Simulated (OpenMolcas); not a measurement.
## Run report: Fe⁴⁺, multiconfigurational calculation

- system: Fe⁴⁺, among 6 point charges of −2 e at 2.04 Å, trigonal antiprism (D3d), axial distortion 0.93, whose field is part of the energies.
- method: state-averaged SS-CASPT2, IPEA shift 0.25, imaginary shift 0.1 hartree, closed shells 3s 3p correlated, active space 4 electrons in the shell 3d, basis ANO-RCC-VDZP, DKH2 scalar Hamiltonian, spin-orbit coupling by RASSI with atomic mean-field integrals (OpenMolcas)

### Log (extracts)
```
--- CASPT2 ---
Orbital specifications:
      -----------------------

      Symmetry species                           1   2
                                                ag  au
      Frozen orbitals                            2   3
      Inactive orbitals                          1   3
      Active orbitals                            5   0
      Secondary orbitals                         7  13
      Deleted orbitals                           0   0
      Number of basis functions                 15  19
Type of calculation                        SS-CASPT2
      Fock operator                              state-specific
      IPEA shift                                 0.25
      Real shift                                 0.00
      Imaginary shift                            0.10
      The input orbitals will be transformed to quasi-canonical
Reference energy:       -1279.9578734083
      E2 (Non-variational):      -0.2307542825
      Shift correction:          -0.0000488283
      E2 (Variational):          -0.2308031108
      Total energy:           -1280.1886765191
      Residual norm:              0.0000002769
      Reference weight:           0.96896
      Contributions to the CASPT2 correlation energy
      Active & Virtual Only:         -0.0250920588
      One Inactive Excited:          -0.1146919531
      Two Inactive Excited:          -0.0909702706
Reference energy:       -1279.9578733862
      E2 (Non-variational):      -0.2307036016
      Shift correction:          -0.0000487669
      E2 (Variational):          -0.2307523685
      Total energy:           -1280.1886257547
      Residual norm:              0.0000002732
      Reference weight:           0.96897
      Contributions to the CASPT2 correlation energy
      Active & Virtual Only:         -0.0250686727
      One Inactive Excited:          -0.1146833035
      Two Inactive Excited:          -0.0909516254
::    CASPT2 Root  1     Total energy:  -1280.18867652
::    CASPT2 Root  2     Total energy:  -1280.18862575
::    CASPT2 Root  3     Total energy:  -1280.18259084
::    CASPT2 Root  4     Total energy:  -1280.17411301
::    CASPT2 Root  5     Total energy:  -1280.17418301
--- CASPT2 ---
Orbital specifications:
      -----------------------

      Symmetry species                           1   2
                                                ag  au
      Frozen orbitals                            2   3
      Inactive orbitals                          1   3
      Active orbitals                            5   0
      Secondary orbitals                         7  13
      Deleted orbitals                           0   0
      Number of basis functions                 15  19
Type of calculation                        SS-CASPT2
      Fock operator                              state-specific
      IPEA shift                                 0.25
      Real shift                                 0.00
      Imaginary shift                            0.10
      The input orbitals will be transformed to quasi-canonical
Reference energy:       -1279.8389033501
      E2 (Non-variational):      -0.2318025246
      Shift correction:          -0.0000520909
      E2 (Variational):          -0.2318546155
      Total energy:           -1280.0707579656
      Residual norm:              0.0000001084
      Reference weight:           0.96856
      Contributions to the CASPT2 correlation energy
      Active & Virtual Only:         -0.0240285449
      One Inactive Excited:          -0.1216198313
      Two Inactive Excited:          -0.0861541484
Reference energy:       -1279.8389033496
      E2 (Non-variational):      -0.2317751736
      Shift correction:          -0.0000520972
      E2 (Variational):          -0.2318272708
      Total energy:           -1280.0707306203
      Residual norm:              0.0000001085
      Reference weight:           0.96857
      Contributions to the CASPT2 correlation energy
      Active & Virtual Only:         -0.0240399898
      One Inactive Excited:          -0.1215947753
      Two Inactive Excited:          -0.0861404084
::    CASPT2 Root  1     Total energy:  -1280.07075797
::    CASPT2 Root  2     Total energy:  -1280.07073062
::    CASPT2 Root  3     Total energy:  -1280.06776047
::    CASPT2 Root  4     Total energy:  -1280.06644513
::    CASPT2 Root  5     Total energy:  -1280.06622684
::    CASPT2 Root  6     Total energy:  -1280.06363906
::    CASPT2 Root  7     Total energy:  -1280.06360055
::    CASPT2 Root  8     Total energy:  -1280.06285268
::    CASPT2 Root  9     Total energy:  -1280.06479238
::    CASPT2 Root 10     Total energy:  -1280.06300711
::    CASPT2 Root 11     Total energy:  -1280.06283516
::    CASPT2 Root 12     Total energy:  -1280.06262542
::    CASPT2 Root 13     Total energy:  -1280.06242438
::    CASPT2 Root 14     Total energy:  -1280.05993326
::    CASPT2 Root 15     Total energy:  -1280.05576586
::    CASPT2 Root 16     Total energy:  -1280.05546241
::    CASPT2 Root 17     Total energy:  -1280.05538705
::    CASPT2 Root 18     Total energy:  -1280.05360283
::    CASPT2 Root 19     Total energy:  -1280.04530118
::    CASPT2 Root 20     Total energy:  -1280.04531397
::    CASPT2 Root 21     Total energy:  -1280.04479734
::    CASPT2 Root 22     Total energy:  -1280.04398793
::    CASPT2 Root 23     Total energy:  -1280.03871906
::    CASPT2 Root 24     Total energy:  -1280.03897030
::    CASPT2 Root 25     Total energy:  -1280.03882768
::    CASPT2 Root 26     Total energy:  -1280.03710058
::    CASPT2 Root 27     Total energy:  -1280.03708835
::    CASPT2 Root 28     Total energy:  -1280.03274343
::    CASPT2 Root 29     Total energy:  -1280.03143880
::    CASPT2 Root 30     Total energy:  -1280.03135087
--- CASPT2 ---
Orbital specifications:
      -----------------------

      Symmetry species                           1   2
                                                ag  au
      Frozen orbitals                            2   3
      Inactive orbitals                          1   3
      Active orbitals                            5   0
      Secondary orbitals                         7  13
      Deleted orbitals                           0   0
      Number of basis functions                 15  19
Type of calculation                        SS-CASPT2
      Fock operator                              state-specific
      IPEA shift                                 0.25
      Real shift                                 0.00
      Imaginary shift                            0.10
      The input orbitals will be transformed to quasi-canonical
Reference energy:       -1279.7778838061
      E2 (Non-variational):      -0.2330568382
      Shift correction:          -0.0000520478
      E2 (Variational):          -0.2331088860
      Total energy:           -1280.0109926921
      Residual norm:              0.0000000753
      Reference weight:           0.96837
      Contributions to the CASPT2 correlation energy
      Active & Virtual Only:         -0.0225165593
      One Inactive Excited:          -0.1278815587
      Two Inactive Excited:          -0.0826587201
Reference energy:       -1279.7778838014
      E2 (Non-variational):      -0.2330163200
      Shift correction:          -0.0000520224
      E2 (Variational):          -0.2330683424
      Total energy:           -1280.0109521438
      Residual norm:              0.0000000768
      Reference weight:           0.96838
      Contributions to the CASPT2 correlation energy
      Active & Virtual Only:         -0.0225159520
      One Inactive Excited:          -0.1279410500
      Two Inactive Excited:          -0.0825593181
::    CASPT2 Root  1     Total energy:  -1280.01099269
::    CASPT2 Root  2     Total energy:  -1280.01095214
::    CASPT2 Root  3     Total energy:  -1280.00936437
::    CASPT2 Root  4     Total energy:  -1280.00944719
::    CASPT2 Root  5     Total energy:  -1280.00967041
::    CASPT2 Root  6     Total energy:  -1280.00687626
::    CASPT2 Root  7     Total energy:  -1280.00810318
::    CASPT2 Root  8     Total energy:  -1280.00775914
::    CASPT2 Root  9     Total energy:  -1280.01144077
::    CASPT2 Root 10     Total energy:  -1280.01159996
::    CASPT2 Root 11     Total energy:  -1280.01273929
::    CASPT2 Root 12     Total energy:  -1280.00425910
::    CASPT2 Root 13     Total energy:  -1280.00414205
::    CASPT2 Root 14     Total energy:  -1279.99943174
::    CASPT2 Root 15     Total energy:  -1280.00013216
::    CASPT2 Root 16     Total energy:  -1279.99978925
::    CASPT2 Root 17     Total energy:  -1280.00308003
::    CASPT2 Root 18     Total energy:  -1280.00297507
::    CASPT2 Root 19     Total energy:  -1279.99123217
::    CASPT2 Root 20     Total energy:  -1279.99134870
::    CASPT2 Root 21     Total energy:  -1279.99346259
::    CASPT2 Root 22     Total energy:  -1279.99018199
::    CASPT2 Root 23     Total energy:  -1279.98791125
::    CASPT2 Root 24     Total energy:  -1279.96746678
::    CASPT2 Root 25     Total energy:  -1279.96709258
::    CASPT2 Root 26     Total energy:  -1279.95641277
::    CASPT2 Root 27     Total energy:  -1279.95679802
::    CASPT2 Root 28     Total energy:  -1279.94982362
::    CASPT2 Root 29     Total energy:  -1279.93387189
::    CASPT2 Root 30     Total energy:  -1279.93341382
```

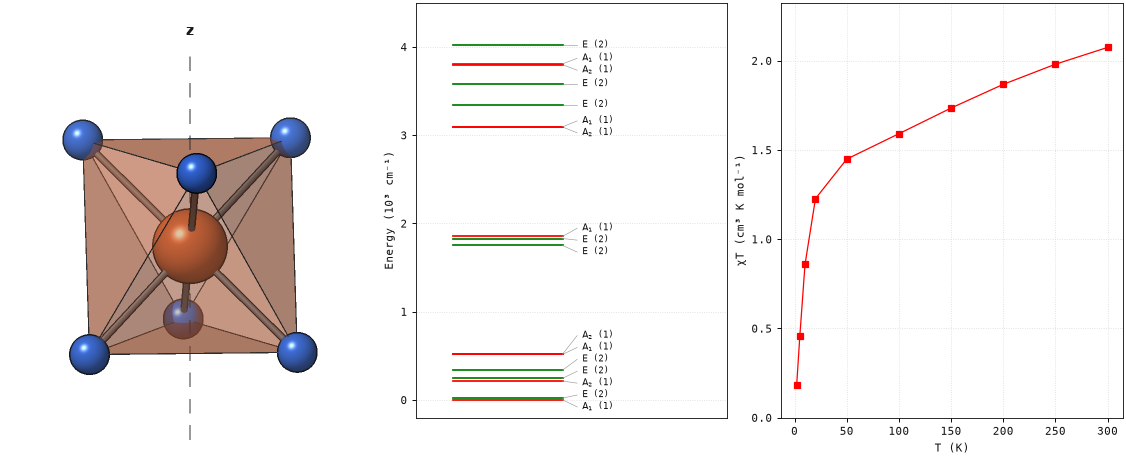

**Figure 1.** Fe⁴⁺ (3d⁴) among 6 point charges of −2 e at 2.04 Å, arranged as: trigonal antiprism (D3d), axial distortion 0.93, with its levels and susceptibility. Labels give the representation in O, Td, D4 or D3 as the site allows (double group for half-integer spin) where it could be assigned and, in brackets, the degeneracy; spin-free states, where drawn, share the zero of the spin-orbit levels. Powder susceptibility by Van Vleck's formula. The ground level is A₁, non-degenerate, 100 % from states of spin multiplicity 5. The next level lies at 20 cm⁻¹ (E). χT is 0.181 cm³ K mol⁻¹ at 2 K and 2.07 at 300 K, an effective moment of 4.07 μB.

### Input
```
&GATEWAY
Coord
1

Fe 0.0 0.0 0.0
Basis=ANO-RCC-VDZP
Group=XYZ
NoMove
AngMom=0.0 0.0 0.0
AMFI
XField
3 Angstrom 0
0.000000 1.583227 1.286465 -2.000000
1.371115 -0.791614 1.286465 -2.000000
1.371115 0.791614 -1.286465 -2.000000
&SEWARD
&RASSCF
FileOrb=start.orb
Symmetry=1
Spin=5
nActEl=4 0 0
Inactive=3 6
Ras2=5 0
CIRoot=5 5 1
SDav=5
CIMx=300
Iter=120 100
PrWF=0.3
OrbListing=Nothing
MaxOrb=0
>>> COPY $Project.JobIph JOB001
&RASSCF
FileOrb=start.orb
Symmetry=1
Spin=3
nActEl=4 0 0
Inactive=3 6
Ras2=5 0
CIRoot=45 45 1
SDav=45
CIMx=300
Iter=120 100
PrWF=0.3
OrbListing=Nothing
MaxOrb=0
>>> COPY $Project.JobIph JOB002
&RASSCF
FileOrb=start.orb
Symmetry=1
Spin=1
nActEl=4 0 0
Inactive=3 6
Ras2=5 0
CIRoot=50 50 1
SDav=50
CIMx=300
Iter=120 100
PrWF=0.3
OrbListing=Nothing
MaxOrb=0
>>> COPY $Project.JobIph JOB003
&RASSI
NrOfJobIphs=3 5 45 50
1 2 3 4 5
1 2 3 4 5 6 7 8 9 10 11 12 13 14 15 16 17 18 19 20 21 22 23 24 25 26 27
28 29 30 31 32 33 34 35 36 37 38 39 40 41 42 43 44 45
1 2 3 4 5 6 7 8 9 10 11 12 13 14 15 16 17 18 19 20 21 22 23 24 25 26 27
28 29 30 31 32 33 34 35 36 37 38 39 40 41 42 43 44 45 46 47 48 49 50
IphNames
JOB001
JOB002
JOB003
EJob
SpinOrbit
DIPRint=1.0
SOCoupling=1000.0
Subsets=2
Property=9
'ANGMOM' 1 'ANGMOM' 2 'ANGMOM' 3 'MLTPL  1' 1 'MLTPL  1' 2 'MLTPL  1' 3
'AMFI' 1 'AMFI' 2 'AMFI' 3
SOProperty=3
'ANGMOM' 1 'ANGMOM' 2 'ANGMOM' 3
>>> COPY JOB001 $Project.JobIph
&CASPT2
Multistate=5 1 2 3 4 5
NoMult
Frozen=2 3
IPEA=0.25
Imaginary=0.1
MaxIter=60
WThr=0.0 0.3 0.05
PrWF=0.5
NoMix
>>> COPY JOB002 $Project.JobIph
&CASPT2
Multistate=45 1 2 3 4 5 6 7 8 9 10 11 12 13 14 15 16 17 18 19 20 21 22
23 24 25 26 27 28 29 30 31 32 33 34 35 36 37 38 39 40 41 42 43 44 45
NoMult
Frozen=2 3
IPEA=0.25
Imaginary=0.1
MaxIter=60
WThr=0.0 0.3 0.05
PrWF=0.5
NoMix
>>> COPY JOB003 $Project.JobIph
&CASPT2
Multistate=50 1 2 3 4 5 6 7 8 9 10 11 12 13 14 15 16 17 18 19 20 21 22
23 24 25 26 27 28 29 30 31 32 33 34 35 36 37 38 39 40 41 42 43 44 45 46
47 48 49 50
NoMult
Frozen=2 3
IPEA=0.25
Imaginary=0.1
MaxIter=60
WThr=0.0 0.3 0.05
PrWF=0.5
NoMix
```

The file start.orb holds starting orbitals from an earlier step. A driver script formed the levels outside the program, from RASSI's spin-orbit matrix and the CASPT2 energies (for multi-state variants, the effective Hamiltonian), averaged over the components of each term or state. The log and the time are those of the CASPT2 step.

### Summary

- outcome: converged
- energy of the lowest spin-free term: −1280.18865 hartree
- energy of the lowest spin-orbit level: −1280.19039 hartree
- CASPT2 correlation energy: −0.2308 hartree
- largest spread among components of a term: 145.5 cm⁻¹
- lowest reference weight: 0.957
- hardware: 1 CPU thread, shared host
- wall time: 6.2 s

### Notes

The components of ¹E, which symmetry makes degenerate, are split by 145 cm⁻¹ in CASPT2, and those of 6 more by over 50 cm⁻¹. This is an artefact; the levels of such states rest on averages and are uncertain by about as much. Limits: point charges lack covalency, field too small at true ligand charges; small active space favours high spin, ground spin may be wrong.
